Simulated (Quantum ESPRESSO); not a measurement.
# CdS (Hawleyite): modes at Γ and the response to a field

Aim: the zone-centre modes of CdS (Hawleyite).

Method: DFT PBE, scalar-relativistic, plane waves, GBRV ultrasoft pseudopotentials, in Quantum ESPRESSO 7.5.

**1. The starting structure**

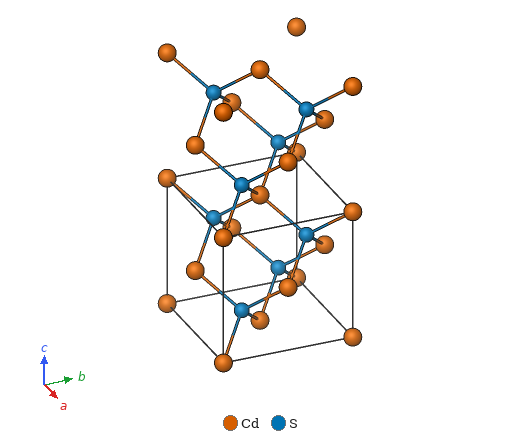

The cell as given, from a free direction (cadmium orange, sulfur blue). 1×1×2 cells are drawn. This picture shows the conventional cell, with its axes. Bonds to atoms that aren't drawn are left out. Some periodic images of atoms are drawn too.

Coordinates:

```
CELL_PARAMETERS angstrom
-2.91650 0.00000 2.91650
0.00000 2.91650 2.91650
-2.91650 2.91650 0.00000
ATOMIC_POSITIONS crystal
Cd 0.00000 0.00000 0.00000
S 0.25000 0.25000 0.25000
```

**2. A probe with smearing**

Before anything dear is run, a loose run with smearing shows whether this is a metal and how far the cell is from rest.

Input file probe.in:

```
 &control
    calculation='scf',
    prefix='x',
    outdir='./tmp',
    pseudo_dir='./pseudo',
    tprnfor=.true.,
    tstress=.true.,
    verbosity='high',
 /
 &system
    ibrav=2,
    celldm(1)=11.02277248,
    nat=2,
    ntyp=2,
    ecutwfc=50.0,
    ecutrho=400.0,
    occupations='smearing',
    smearing='gaussian',
    degauss=0.01,
 /
 &electrons
    conv_thr=1.0d-07,
    mixing_beta=0.7,
    electron_maxstep=100,
 /
ATOMIC_SPECIES
 Cd    112.4140  Cd.upf
 S      32.0600  S.upf
ATOMIC_POSITIONS crystal
 Cd     0.000000000   0.000000000   0.000000000
 S      0.250000000   0.250000000   0.250000000
K_POINTS automatic
 6 6 6 0 0 0
```

Command:

```bash
> OMP_NUM_THREADS=1 mpirun -n 4 pw.x -nk 4 -in probe.in > probe.out
```

What it wrote:

```text
[banners, grids, parts of the stress and lines that vanish by symmetry left out]
Program PWSCF v.7.5
     bravais-lattice index     =            2
     lattice parameter (alat)  =      11.0228  a.u.
[...]
kinetic-energy cutoff     =      50.0000  Ry
     charge density cutoff     =     400.0000  Ry
     scf convergence threshold =      1.0E-07
[...]
Exchange-correlation=  SLA  PW   PBX  PBC
                           (   1   4   3   4   0   0   0)
[...]
24 Sym. Ops. (no inversion) found
[...]
(     0          1          0      )
                  (     0          0          1      )
[...]
(  0.0000000  1.0000000  0.0000000 )
                  (  0.0000000  0.0000000  1.0000000 )
[...]
(     1          0         -1      )
                  (     0          0         -1      )
[...]
(  0.0000000  1.0000000  0.0000000 )
[...]
(    -1          0          1      )
                  (    -1          0          0      )
[...]
(  0.0000000  0.0000000  1.0000000 )
                  (  0.0000000 -1.0000000  0.0000000 )
[...]
number of k points=    16  Gaussian smearing, width (Ry)=  0.0100
[...]
End of self-consistent calculation
[...]
the Fermi energy is     6.1968 ev
!    total energy              =    -138.91553105 Ry
[...]
convergence has been achieved in   7 iterations
[...]
atom    1 type  1   force =     0.00000000    0.00000000    0.00000000
     atom    2 type  2   force =     0.00000000   -0.00000000    0.00000000
[...]
Total force =     0.000000     Total SCF correction =     0.000000
[...]
total   stress  (Ry/bohr**3)                   (kbar)     P=       26.78
[...]
XML data file, charge density, pseudopotentials, collected wavefunctions

   JOB DONE.
```

Elapsed: 4.3 s, on 4 MPI ranks of Arm Neoverse V2, shared host.

This step gave:

```yaml
volume_per_atom: 24.81 Å³
pressure: 2.678 GPa
gap_on_the_k_mesh: 1.112 eV
```

A gap of 1.1 eV opens on this mesh, so the crystal is taken as an insulator; the start stands at 2.7 GPa.

**3. Relaxation**

The relaxation runs at a cutoff a fifth above that of the response, since stress converges more slowly with the basis than frequencies do. Forces and stress are brought to rest with tight thresholds.

Input file relax.in:

```
 &control
    calculation='vc-relax',
    prefix='x',
    outdir='./tmp',
    pseudo_dir='./pseudo',
    tprnfor=.true.,
    tstress=.true.,
    forc_conv_thr=2.0d-05,
    etot_conv_thr=1.0d-07,
    nstep=40,
 /
 &system
    ibrav=2,
    celldm(1)=11.02277248,
    nat=2,
    ntyp=2,
    ecutwfc=60,
    ecutrho=480.0,
    occupations='fixed',
    nbnd=11,
 /
 &electrons
    conv_thr=1.0d-11,
    mixing_beta=0.7,
    electron_maxstep=100,
 /
 &ions
 /
 &cell
    press_conv_thr=0.2,
 /
ATOMIC_SPECIES
 Cd    112.4140  Cd.upf
 S      32.0600  S.upf
ATOMIC_POSITIONS crystal
 Cd     0.000000000   0.000000000   0.000000000
 S      0.250000000   0.250000000   0.250000000
K_POINTS automatic
 8 8 8 0 0 0
```

Command:

```bash
> OMP_NUM_THREADS=1 mpirun -n 4 pw.x -nk 4 -in relax.in > relax.out
```

What it wrote:

```text
[banners, grids, parts of the stress and lines that vanish by symmetry left out]
[banner, memory and clock lines left out]
Program PWSCF v.7.5

[...]
kinetic-energy cutoff     =      60.0000  Ry
     charge density cutoff     =     480.0000  Ry
     scf convergence threshold =      1.0E-11
[...]
energy convergence thresh.=      1.0E-07
     force convergence thresh. =      2.0E-05
     press convergence thresh. =      2.0E-01
     Exchange-correlation=  SLA  PW   PBX  PBC
                           (   1   4   3   4   0   0   0)
[...]
24 Sym. Ops. (no inversion) found
[...]
number of k points=    29
[...]
End of self-consistent calculation
[...]
highest occupied, lowest unoccupied level (ev):     5.6293    6.7442
!    total energy              =    -138.91984850 Ry
[...]
convergence has been achieved in  11 iterations
[...]
atom    1 type  1   force =     0.00000000    0.00000000    0.00000000
     atom    2 type  2   force =     0.00000000    0.00000000    0.00000000
     Total force =     0.000000     Total SCF correction =     0.000000
[...]
total   stress  (Ry/bohr**3)                   (kbar)     P=       25.02
[...]
number of bfgs steps    =   0
[...]
CELL_PARAMETERS (alat= 11.02277248)
[...]
ATOMIC_POSITIONS (crystal)
Cd               0.0000000000        0.0000000000        0.0000000000
S                0.2500000000        0.2500000000        0.2500000000
[...]
New effective cutoffs (rho, wfc):  475.53   59.48
[...]
End of self-consistent calculation
[...]
highest occupied, lowest unoccupied level (ev):     5.4663    6.5546
!    total energy              =    -138.92045266 Ry
[...]
convergence has been achieved in   7 iterations
[...]
atom    1 type  1   force =     0.00000000    0.00000000   -0.00000000
     atom    2 type  2   force =     0.00000000    0.00000000    0.00000000
     Total force =     0.000000     Total SCF correction =     0.000000
[...]
total   stress  (Ry/bohr**3)                   (kbar)     P=       16.51
[...]
number of bfgs steps    =   1
[...]
CELL_PARAMETERS (alat= 11.02277248)
[...]
ATOMIC_POSITIONS (crystal)
Cd              -0.0000000000        0.0000000000        0.0000000000
S                0.2500000000        0.2500000000        0.2500000000
[...]
New effective cutoffs (rho, wfc):  471.13   58.93
[...]
End of self-consistent calculation
[...]
highest occupied, lowest unoccupied level (ev):     5.2909    6.3496
!    total energy              =    -138.92084348 Ry
[...]
convergence has been achieved in   9 iterations
[...]
atom    1 type  1   force =     0.00000000    0.00000000   -0.00000000
     atom    2 type  2   force =    -0.00000000   -0.00000000    0.00000000
     Total force =     0.000000     Total SCF correction =     0.000000
[...]
total   stress  (Ry/bohr**3)                   (kbar)     P=        7.75
[...]
number of bfgs steps    =   2
[...]
CELL_PARAMETERS (alat= 11.02277248)
[...]
ATOMIC_POSITIONS (crystal)
[...]
New effective cutoffs (rho, wfc):  467.22   58.44
[...]
End of self-consistent calculation
[...]
highest occupied, lowest unoccupied level (ev):     5.1362    6.1682
!    total energy              =    -138.92096186 Ry
[...]
convergence has been achieved in   9 iterations
[...]
atom    1 type  1   force =    -0.00000000   -0.00000000    0.00000000
     atom    2 type  2   force =    -0.00000000   -0.00000000    0.00000000
     Total force =     0.000000     Total SCF correction =     0.000000
[...]
total   stress  (Ry/bohr**3)                   (kbar)     P=        0.38
[...]
number of bfgs steps    =   3
[...]
CELL_PARAMETERS (alat= 11.02277248)
[...]
ATOMIC_POSITIONS (crystal)
[...]
New effective cutoffs (rho, wfc):  467.02   58.42
[...]
End of self-consistent calculation
[...]
highest occupied, lowest unoccupied level (ev):     5.1282    6.1588
!    total energy              =    -138.92096217 Ry
[...]
convergence has been achieved in   6 iterations
[...]
atom    1 type  1   force =     0.00000000   -0.00000000   -0.00000000
     atom    2 type  2   force =     0.00000000   -0.00000000    0.00000000
     Total force =     0.000000     Total SCF correction =     0.000000
[...]
total   stress  (Ry/bohr**3)                   (kbar)     P=        0.01
[...]
number of bfgs steps    =   4
[...]
small trust_radius: resetting bfgs history
[...]
CELL_PARAMETERS (alat= 11.02277248)
[...]
ATOMIC_POSITIONS (crystal)
[...]
New effective cutoffs (rho, wfc):  467.01   58.42
[...]
End of self-consistent calculation
[...]
highest occupied, lowest unoccupied level (ev):     5.1282    6.1587
!    total energy              =    -138.92096217 Ry
[...]
convergence has been achieved in   3 iterations
[...]
atom    1 type  1   force =    -0.00000000    0.00000000   -0.00000000
     atom    2 type  2   force =     0.00000000   -0.00000000    0.00000000
     Total force =     0.000000     Total SCF correction =     0.000000
[...]
total   stress  (Ry/bohr**3)                   (kbar)     P=        0.01
[...]
bfgs converged in   6 scf cycles and   5 bfgs steps
[...]
End of BFGS Geometry Optimization
     Final enthalpy           =    -138.9209621655 Ry
     File ./tmp/x.bfgs deleted, as requested
[...]
CELL_PARAMETERS (alat= 11.02277248)
[...]
ATOMIC_POSITIONS (crystal)
Cd              -0.0000000000        0.0000000000        0.0000000000
S                0.2500000000        0.2500000000        0.2500000000
[...]
Final scf calculation at the relaxed structure.
[...]
kinetic-energy cutoff     =      60.0000  Ry
     charge density cutoff     =     480.0000  Ry
     scf convergence threshold =      1.0E-13
[...]
press convergence thresh. =      2.0E-01
     Exchange-correlation=  SLA  PW   PBX  PBC
                           (   1   4   3   4   0   0   0)
[...]
24 Sym. Ops. (no inversion) found
[...]
number of k points=    29
[...]
End of self-consistent calculation
[...]
highest occupied, lowest unoccupied level (ev):     5.1282    6.1588
!    total energy              =    -138.92161550 Ry
[...]
convergence has been achieved in  15 iterations
[...]
atom    1 type  1   force =     0.00000000    0.00000000   -0.00000000
     atom    2 type  2   force =    -0.00000000   -0.00000000    0.00000000
     Total force =     0.000000     Total SCF correction =     0.000000
[...]
total   stress  (Ry/bohr**3)                   (kbar)     P=        0.61
[...]
XML data file, charge density, pseudopotentials, collected wavefunctions
```

The job ended after 55 s (4 MPI ranks).

The steps of the relaxation:

```
step  energy less that of the first step (eV)  largest force (eV/Å)  pressure (GPa)  volume (Å³)
   1                                   0.0000                0.0000            2.50        49.62
   2                                  -0.0082                0.0000            1.65        50.25
   3                                  -0.0135                0.0000            0.78        50.96
   4                                  -0.0151                0.0000            0.04        51.60
   5                                  -0.0152                0.0000            0.00        51.63
   6                                  -0.0152                0.0000            0.00        51.63
   7                                  -0.0240                0.0000            0.06        51.63
```

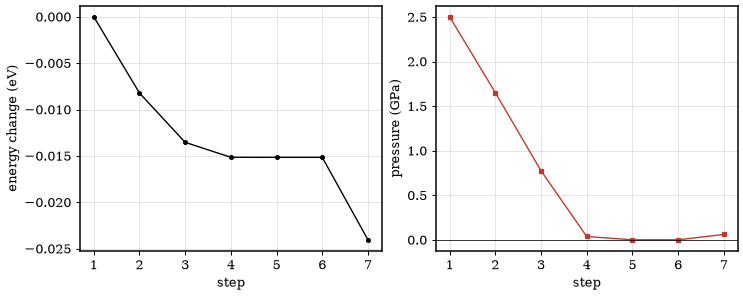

Energy and pressure along the relaxation.

```
conventional cell, symmetrised  before  after  change
                         a (Å)   5.833  5.911  +1.3 %
                         b (Å)   5.833  5.911  +1.3 %
                         c (Å)   5.833  5.911  +1.3 %
              volume (Å³/atom)   24.81  25.82  +4.1 %
```

The relaxed structure:

```cif
data_structure
_symmetry_space_group_name_H-M 'P 1'
_symmetry_Int_Tables_number 1
_cell_length_a 4.1797
_cell_length_b 4.1797
_cell_length_c 4.1797
_cell_angle_alpha 60.000
_cell_angle_beta 60.000
_cell_angle_gamma 60.000
_cell_volume 51.63
loop_
_atom_site_label
_atom_site_type_symbol
_atom_site_fract_x
_atom_site_fract_y
_atom_site_fract_z
_atom_site_occupancy
Cd1 Cd 0.00000 0.00000 0.00000 1
S2 S 0.25000 0.25000 0.25000 1
```

The last row of the table of steps is pw.x's closing run on a basis chosen anew for the final cell, so its energy can jump.

This step gave:

* volume per atom: 25.82 Å³
* pressure: 0.061 GPa
* gap on the k-mesh: 1.031 eV

The volume changes by +4.1 % from the cell with which this run began.

**4. Ground state**

Perturbation theory inherits every error of the wavefunctions, so the threshold is set near the limit of the arithmetic. With a gap, occupations are fixed, which also allows the response to an electric field.

Input file scf.in:

```
 &control
    calculation='scf',
    prefix='x',
    outdir='./tmp',
    pseudo_dir='./pseudo',
    tprnfor=.true.,
    tstress=.true.,
 /
 &system
    ibrav=2,
    celldm(1)=11.17011692,
    nat=2,
    ntyp=2,
    ecutwfc=50.0,
    ecutrho=400.0,
    occupations='fixed',
    nbnd=11,
 /
 &electrons
    conv_thr=1.0d-12,
    mixing_beta=0.7,
    electron_maxstep=100,
 /
ATOMIC_SPECIES
 Cd    112.4140  Cd.upf
 S      32.0600  S.upf
ATOMIC_POSITIONS crystal
 Cd     0.000000000   0.000000000   0.000000000
 S      0.250000000   0.250000000   0.250000000
K_POINTS automatic
 8 8 8 0 0 0
```

Command:

```bash
> OMP_NUM_THREADS=1 mpirun -n 4 pw.x -nk 4 -in scf.in > scf.out
```

What it wrote:

```text
[banners, grids, parts of the stress and lines that vanish by symmetry left out]
[banner, memory and clock lines left out]
Program PWSCF v.7.5

[...]
kinetic-energy cutoff     =      50.0000  Ry
     charge density cutoff     =     400.0000  Ry
     scf convergence threshold =      1.0E-12
[...]
Exchange-correlation=  SLA  PW   PBX  PBC
                           (   1   4   3   4   0   0   0)
[...]
24 Sym. Ops. (no inversion) found
[...]
number of k points=    29
[...]
End of self-consistent calculation
[...]
highest occupied, lowest unoccupied level (ev):     5.1286    6.1580
!    total energy              =    -138.91745397 Ry
[...]
convergence has been achieved in  12 iterations
[...]
atom    1 type  1   force =     0.00000000    0.00000000    0.00000000
     atom    2 type  2   force =    -0.00000000   -0.00000000    0.00000000
     Total force =     0.000000     Total SCF correction =     0.000000
[...]
total   stress  (Ry/bohr**3)                   (kbar)     P=        3.33
[...]
XML data file, charge density, pseudopotentials, collected wavefunctions
```

It took 8.5 s on 4 MPI ranks; 34 s of CPU time.

Numbers from this step:

* pressure: 0.333 GPa
* gap on the k-mesh: 1.029 eV

The cell stands at 0.33 GPa, close enough for stiff modes, while soft ones can move.

(Part 1 of 3 ends here.)

[Host names and launcher messages were left out of these logs when they were recorded.]

[Logs are printed without paths, hosts, clocks, repeated set-up lines and the standing remarks that a program may print on its own settings, such as how far it seeks lower states.]

[Hosts, paths, dates, database ids (printed as entryN), source tags and the programs' standing remarks are cut or masked in the printed files.]
